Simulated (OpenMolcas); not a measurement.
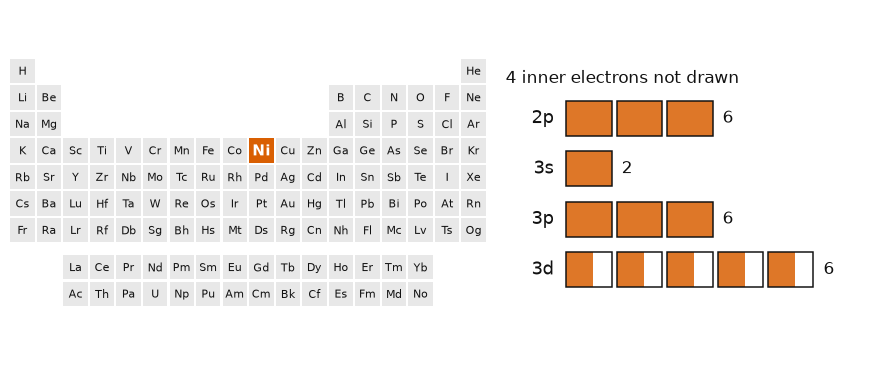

Left, the place of nickel in the periodic table; right, the outer shells of the leading configuration of the lowest level: a box for each of the 2l + 1 orbitals, shaded by the share of the shell that is filled, with the electron count at the right.

## Multiconfigurational calculation: Ni⁴⁺ (part 1 of 2)

System: Ni⁴⁺, among 6 point charges of −1.3 e at 1.89 Å, tetragonal octahedron (D4h), axial distortion 1.1, whose field is part of the energies.
Method: state-averaged CASSCF, active space 6 electrons in the shell 3d, basis ANO-RCC-VDZP, DKH2 scalar Hamiltonian, spin-orbit coupling by RASSI with atomic mean-field integrals (OpenMolcas).

### Key numbers

```tsv
quantity	value
outcome	converged
energy of the lowest spin-free term	−1523.47808 hartree
energy of the lowest spin-orbit level	−1523.48100 hartree
largest spread among components of a term	0.0 cm⁻¹
hardware	1 CPU thread, shared host
wall time	24 s
```

### Notes

Without dynamic correlation the splittings between terms come out too large, often by 20 to 50 %. Caveats: point charges lack covalency, field too small at true ligand charges; small active space favours high spin, ground spin may be wrong.

### The input
```
&GATEWAY
Coord
1

Ni 0.0 0.0 0.0
Basis=ANO-RCC-VDZP
Group=XYZ
NoMove
AngMom=0.0 0.0 0.0
AMFI
XField
3 Angstrom 0
1.890000 0.000000 0.000000 -1.300000
0.000000 1.890000 0.000000 -1.300000
0.000000 0.000000 2.079000 -1.300000
&SEWARD
&RASSCF
FileOrb=start.orb
Symmetry=1
Spin=5
nActEl=6 0 0
Inactive=3 6
Ras2=5 0
CIRoot=5 5 1
SDav=5
CIMx=300
Iter=120 100
PrWF=0.3
OrbListing=Nothing
MaxOrb=0
>>> COPY $Project.JobIph JOB001
&RASSCF
FileOrb=start.orb
Symmetry=1
Spin=3
nActEl=6 0 0
Inactive=3 6
Ras2=5 0
CIRoot=45 45 1
SDav=45
CIMx=300
Iter=120 100
PrWF=0.3
OrbListing=Nothing
MaxOrb=0
>>> COPY $Project.JobIph JOB002
&RASSCF
FileOrb=start.orb
Symmetry=1
Spin=1
nActEl=6 0 0
Inactive=3 6
Ras2=5 0
CIRoot=50 50 1
SDav=50
CIMx=300
Iter=120 100
PrWF=0.3
OrbListing=Nothing
MaxOrb=0
>>> COPY $Project.JobIph JOB003
&RASSI
NrOfJobIphs=3 5 45 50
1 2 3 4 5
1 2 3 4 5 6 7 8 9 10 11 12 13 14 15 16 17 18 19 20 21 22 23 24 25 26 27
28 29 30 31 32 33 34 35 36 37 38 39 40 41 42 43 44 45
1 2 3 4 5 6 7 8 9 10 11 12 13 14 15 16 17 18 19 20 21 22 23 24 25 26 27
28 29 30 31 32 33 34 35 36 37 38 39 40 41 42 43 44 45 46 47 48 49 50
IphNames
JOB001
JOB002
JOB003
EJob
SpinOrbit
DIPRint=1.0
SOCoupling=1000.0
Subsets=2
Property=9
'ANGMOM' 1 'ANGMOM' 2 'ANGMOM' 3 'MLTPL  1' 1 'MLTPL  1' 2 'MLTPL  1' 3
'AMFI' 1 'AMFI' 2 'AMFI' 3
SOProperty=3
'ANGMOM' 1 'ANGMOM' 2 'ANGMOM' 3
```

The file start.orb holds starting orbitals from an earlier step. A driver script formed the levels outside the program, from RASSI's spin-orbit matrix and the active-space energies, averaged over the components of each term or state.

Command:
```bash
OMP_NUM_THREADS=1 MOLCAS_MEM=1689 MOLCAS_PROJECT=a pymolcas a.inp > a.log  # once for each step of the input, in one work folder
```

### Output (extracts)
```
--- SEWARD ---
Basis set label: NI.ANO-RCC...5S4P2D1F.

      Electronic valence basis set:
      ------------------
      Associated Effective Charge  28.000000 au
      Associated Actual Charge     28.000000 au
      Nuclear Model: Point charge

      Shell  nPrim  nBasis  Cartesian Spherical Contaminant
         s      21       5        X
         p      15       4        X
         d      10       2                 X
         f       6       1                 X
                  Relativistic Douglas-Kroll-Hess integrals:
                    - DKH order of Hamiltonian: 2
                    - DKH order of Properties : 0
                  Atomic mean-field integrals
--- RASSCF ---
Wave function specifications:
      -----------------------------

      Number of closed shell electrons          18
      Number of electrons in active shells       6
      Max number of holes in RAS1 space          0
      Max nr of electrons in RAS3 space          0
      Number of inactive orbitals                9
      Number of active orbitals                  5
      Number of secondary orbitals              20
      Spin quantum number                      2.0
      State symmetry                             1
Orbital specifications:
      -----------------------

      Symmetry species                           1   2
                                                ag  au
      Frozen orbitals                            0   0
      Inactive orbitals                          3   6
      Active orbitals                            5   0
      RAS1 orbitals                              0   0
      RAS2 orbitals                              5   0
      RAS3 orbitals                              0   0
      Secondary orbitals                         7  13
      Deleted orbitals                           0   0
      Number of basis functions                 15  19
      Number of CSFs                             5
      Number of root(s) required                 5
      Iter CI   SX   CI       RASSCF       Energy    max ROT     max BLB   max BLB  Level Ln srch  Step   QN
          iter iter root      energy       change     param      element    value   shift minimum  type update
 Nr of preliminary CI iterations:   1
      Total energies have been shifted. Add                -1000.00 au
        1   1    6    0  -522.58106248    0.00E+00  -2.10E-01*   8  15 1  8.79E-01*  0.00   0.00    SX    NO
        2   1    5    0  -523.42624231   -8.45E-01*  3.81E-02    6  12 2  4.10E-01*  0.00   0.00    SX    NO
        3   1    5    0  -523.46240502   -3.62E-02*  3.25E-02    4  10 2 -9.85E-02*  0.00   0.00    SX    NO
        4   1    5    0  -523.46976939   -7.36E-03* -1.76E-02    6  12 2  7.44E-02*  0.00   0.00    SX    NO
        5   1    5    0  -523.47202139   -2.25E-03* -6.48E-03    5  11 2 -4.13E-02*  0.00   0.63    QN   YES
        6   1    4    0  -523.47326997   -1.25E-03* -2.93E-04    5  11 2 -1.15E-03*  0.00   1.04    QN   YES
        7   1    3    0  -523.47327179   -1.82E-06* -4.05E-06    6  12 2  5.60E-05   0.00   1.00    QN   YES
        8   1    3    0  -523.47327179   -1.23E-09  -5.70E-07    6  12 2  6.86E-06   0.00   1.14    QN   YES
      Convergence after  8 iterations
        9   1    3    0  -523.47327179   -2.23E-11  -5.70E-07    3   9 1 -1.99E-08   0.00   1.14    QN   YES
      Natural orbitals and occupation numbers for root  1
      sym 1:   1.000000   2.000000   1.000000   1.000000   1.000000
      Natural orbitals and occupation numbers for root  2
      sym 1:   1.000000   1.000000   1.000000   2.000000   1.000000
      Natural orbitals and occupation numbers for root  3
      sym 1:   2.000000   1.000000   1.000000   1.000000   1.000000
::    RASSCF root number  1 Total energy:  -1523.47808469
::    RASSCF root number  2 Total energy:  -1523.47808469
::    RASSCF root number  3 Total energy:  -1523.47315177
::    RASSCF root number  4 Total energy:  -1523.47283202
::    RASSCF root number  5 Total energy:  -1523.46420578
--- RASSCF ---
Wave function specifications:
      -----------------------------

      Number of closed shell electrons          18
      Number of electrons in active shells       6
      Max number of holes in RAS1 space          0
      Max nr of electrons in RAS3 space          0
      Number of inactive orbitals                9
      Number of active orbitals                  5
      Number of secondary orbitals              20
      Spin quantum number                      1.0
      State symmetry                             1
Orbital specifications:
      -----------------------

      Symmetry species                           1   2
                                                ag  au
      Frozen orbitals                            0   0
      Inactive orbitals                          3   6
      Active orbitals                            5   0
      RAS1 orbitals                              0   0
      RAS2 orbitals                              5   0
      RAS3 orbitals                              0   0
      Secondary orbitals                         7  13
      Deleted orbitals                           0   0
      Number of basis functions                 15  19
      Number of CSFs                            45
      Number of root(s) required                45
      Iter CI   SX   CI       RASSCF       Energy    max ROT     max BLB   max BLB  Level Ln srch  Step   QN
          iter iter root      energy       change     param      element    value   shift minimum  type update
 Nr of preliminary CI iterations:   1
      Total energies have been shifted. Add                -1000.00 au
        1   1    5    0  -523.26975849    0.00E+00   8.71E-03    8  15 1 -2.40E-02*  0.00   0.00    SX    NO
        2   1    5    0  -523.27039314   -6.35E-04* -3.46E-03    5  11 2 -1.89E-02*  0.00   0.00    SX    NO
        3   1    5    0  -523.27051098   -1.18E-04* -2.27E-03    5  11 2  8.95E-03*  0.00   0.00    SX    NO
        4   1    4    0  -523.27055075   -3.98E-05*  1.33E-03    5  11 2 -5.63E-03*  0.00   0.00    SX    NO
        5   1    4    0  -523.27056492   -1.42E-05*  4.97E-04    6  10 2  3.32E-03*  0.00   0.63    QN   YES
        6   1    3    0  -523.27057272   -7.80E-06* -1.03E-06    8  15 1 -4.28E-06   0.00   1.00    QN   YES
        7   1    2    0  -523.27057272   -2.71E-11  -2.32E-08    4  12 2 -2.34E-07   0.00   1.01    QN   YES
      Convergence after  7 iterations
        8   1    2    0  -523.27057272    1.59E-12  -2.32E-08    4  12 2 -3.33E-08   0.00   1.01    QN   YES
      Natural orbitals and occupation numbers for root  1
      sym 1:   1.607229   0.956752   1.448019   1.345179   0.642822
      Natural orbitals and occupation numbers for root  2
      sym 1:   1.607229   0.956752   1.345179   1.448019   0.642822
      Natural orbitals and occupation numbers for root  3
      sym 1:   1.491144   0.689418   1.491144   1.376719   0.951575
::    RASSCF root number  1 Total energy:  -1523.34674600
::    RASSCF root number  2 Total energy:  -1523.34674600
::    RASSCF root number  3 Total energy:  -1523.34493203
::    RASSCF root number  4 Total energy:  -1523.34344791
::    RASSCF root number  5 Total energy:  -1523.34342515
::    RASSCF root number  6 Total energy:  -1523.34342515
::    RASSCF root number  7 Total energy:  -1523.34014268
::    RASSCF root number  8 Total energy:  -1523.33927901
::    RASSCF root number  9 Total energy:  -1523.33921207
::    RASSCF root number 10 Total energy:  -1523.33921207
::    RASSCF root number 11 Total energy:  -1523.33832490
::    RASSCF root number 12 Total energy:  -1523.32813462
::    RASSCF root number 13 Total energy:  -1523.32813462
::    RASSCF root number 14 Total energy:  -1523.32619215
::    RASSCF root number 15 Total energy:  -1523.32192222
::    RASSCF root number 16 Total energy:  -1523.32059460
::    RASSCF root number 17 Total energy:  -1523.32059460
::    RASSCF root number 18 Total energy:  -1523.32007492
::    RASSCF root number 19 Total energy:  -1523.31919151
::    RASSCF root number 20 Total energy:  -1523.31911264
::    RASSCF root number 21 Total energy:  -1523.31911264
::    RASSCF root number 22 Total energy:  -1523.30976148
::    RASSCF root number 23 Total energy:  -1523.30943540
::    RASSCF root number 24 Total energy:  -1523.30943540
::    RASSCF root number 25 Total energy:  -1523.30613519
::    RASSCF root number 26 Total energy:  -1523.30504303
::    RASSCF root number 27 Total energy:  -1523.30311109
::    RASSCF root number 28 Total energy:  -1523.30311109
::    RASSCF root number 29 Total energy:  -1523.30285201
::    RASSCF root number 30 Total energy:  -1523.30226008
--- RASSCF ---
Wave function specifications:
      -----------------------------

      Number of closed shell electrons          18
      Number of electrons in active shells       6
      Max number of holes in RAS1 space          0
      Max nr of electrons in RAS3 space          0
      Number of inactive orbitals                9
      Number of active orbitals                  5
      Number of secondary orbitals              20
      Spin quantum number                      0.0
      State symmetry                             1
Orbital specifications:
      -----------------------

      Symmetry species                           1   2
                                                ag  au
      Frozen orbitals                            0   0
      Inactive orbitals                          3   6
      Active orbitals                            5   0
      RAS1 orbitals                              0   0
      RAS2 orbitals                              5   0
      RAS3 orbitals                              0   0
      Secondary orbitals                         7  13
      Deleted orbitals                           0   0
      Number of basis functions                 15  19
      Number of CSFs                            50
      Number of root(s) required                50
      Iter CI   SX   CI       RASSCF       Energy    max ROT     max BLB   max BLB  Level Ln srch  Step   QN
          iter iter root      energy       change     param      element    value   shift minimum  type update
 Nr of preliminary CI iterations:   1
      Total energies have been shifted. Add                -1000.00 au
        1   1    4    0  -523.16963051    0.00E+00  -4.14E-03    8  15 1 -1.15E-02*  0.00   0.00    SX    NO
        2   1    4    0  -523.16978919   -1.59E-04*  1.64E-03    6  10 2 -9.48E-03*  0.00   0.00    SX    NO
        3   1    4    0  -523.16981866   -2.95E-05*  1.08E-03    6  10 2  4.50E-03*  0.00   0.00    SX    NO
        4   1    4    0  -523.16982869   -1.00E-05*  6.34E-04    6  10 2 -2.83E-03*  0.00   0.00    SX    NO
        5   1    4    0  -523.16983227   -3.58E-06*  2.38E-04    6  10 2  1.68E-03*  0.00   0.63    QN   YES
        6   1    2    0  -523.16983426   -1.99E-06* -3.26E-07    8  15 1 -1.26E-06   0.00   1.00    QN   YES
        7   1    2    0  -523.16983426   -3.41E-12   1.67E-08    4  12 2 -1.63E-07   0.00   1.03    QN   YES
      Convergence after  7 iterations
        8   1    2    0  -523.16983426    0.00E+00   1.67E-08    6  10 2 -1.51E-08   0.00   1.03    QN   YES
      Natural orbitals and occupation numbers for root  1
      sym 1:   1.784235   0.348310   1.784235   1.759205   0.324016
      Natural orbitals and occupation numbers for root  2
      sym 1:   1.750704   1.665302   1.192763   0.475259   0.915972
      Natural orbitals and occupation numbers for root  3
      sym 1:   1.192763   1.665302   1.750704   0.475259   0.915972
::    RASSCF root number  1 Total energy:  -1523.28431846
::    RASSCF root number  2 Total energy:  -1523.28179368
::    RASSCF root number  3 Total energy:  -1523.28179368
::    RASSCF root number  4 Total energy:  -1523.28088772
::    RASSCF root number  5 Total energy:  -1523.27829706
::    RASSCF root number  6 Total energy:  -1523.27829706
::    RASSCF root number  7 Total energy:  -1523.27742129
::    RASSCF root number  8 Total energy:  -1523.27624607
::    RASSCF root number  9 Total energy:  -1523.27500489
::    RASSCF root number 10 Total energy:  -1523.27160658
::    RASSCF root number 11 Total energy:  -1523.26995744
::    RASSCF root number 12 Total energy:  -1523.26995744
::    RASSCF root number 13 Total energy:  -1523.26951455
::    RASSCF root number 14 Total energy:  -1523.26780818
::    RASSCF root number 15 Total energy:  -1523.26593860
::    RASSCF root number 16 Total energy:  -1523.26593860
::    RASSCF root number 17 Total energy:  -1523.26363482
::    RASSCF root number 18 Total energy:  -1523.26349847
::    RASSCF root number 19 Total energy:  -1523.26278120
::    RASSCF root number 20 Total energy:  -1523.25886226
::    RASSCF root number 21 Total energy:  -1523.25834713
::    RASSCF root number 22 Total energy:  -1523.25834713
::    RASSCF root number 23 Total energy:  -1523.22938435
::    RASSCF root number 24 Total energy:  -1523.21890828
::    RASSCF root number 25 Total energy:  -1523.21401234
::    RASSCF root number 26 Total energy:  -1523.21401234
::    RASSCF root number 27 Total energy:  -1523.21039098
::    RASSCF root number 28 Total energy:  -1523.20582118
::    RASSCF root number 29 Total energy:  -1523.17588076
::    RASSCF root number 30 Total energy:  -1523.17588076
```

(Continued in part 2.)
